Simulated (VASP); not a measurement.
# Electron bands of W

Tungsten (W), cubic, space group Im3̄m (No. 229), with a = 3.130 Å. The bands below were computed with LDA in VASP (10 × 10 × 10 k-points). Zero is the Fermi level.

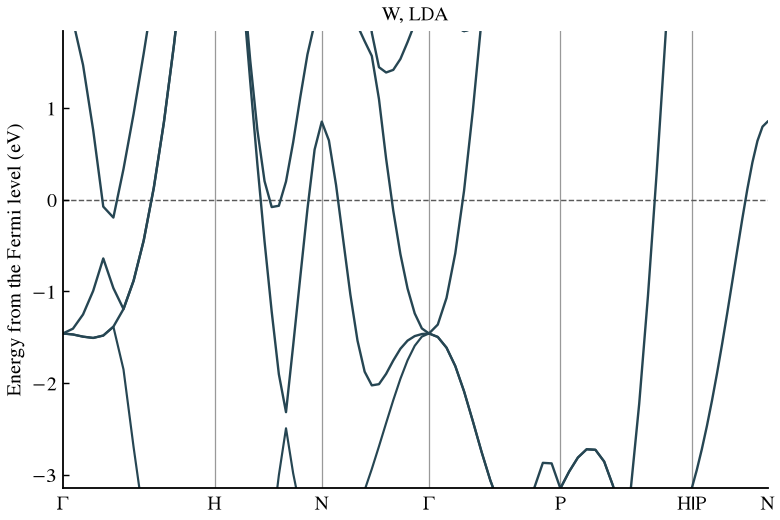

Three bands cross the Fermi level on these lines, so there is no gap. The lowest of them runs from −3.65 eV between P and Γ (about 27 % of the way from P) to 5.22 eV at H. Another, higher up, runs from −1.46 eV at Γ to 5.22 eV at H. Spin–orbit coupling is left out; with W in the crystal it would split and shift some of these bands, gaps included.

The run (VASP, SCF and bands, LDA, W, 1 atom, k-mesh 10×10×10, cutoff 400 eV) took 3.4 s on 2 MPI ranks of Intel Xeon 6975P-C (Granite Rapids), shared host.
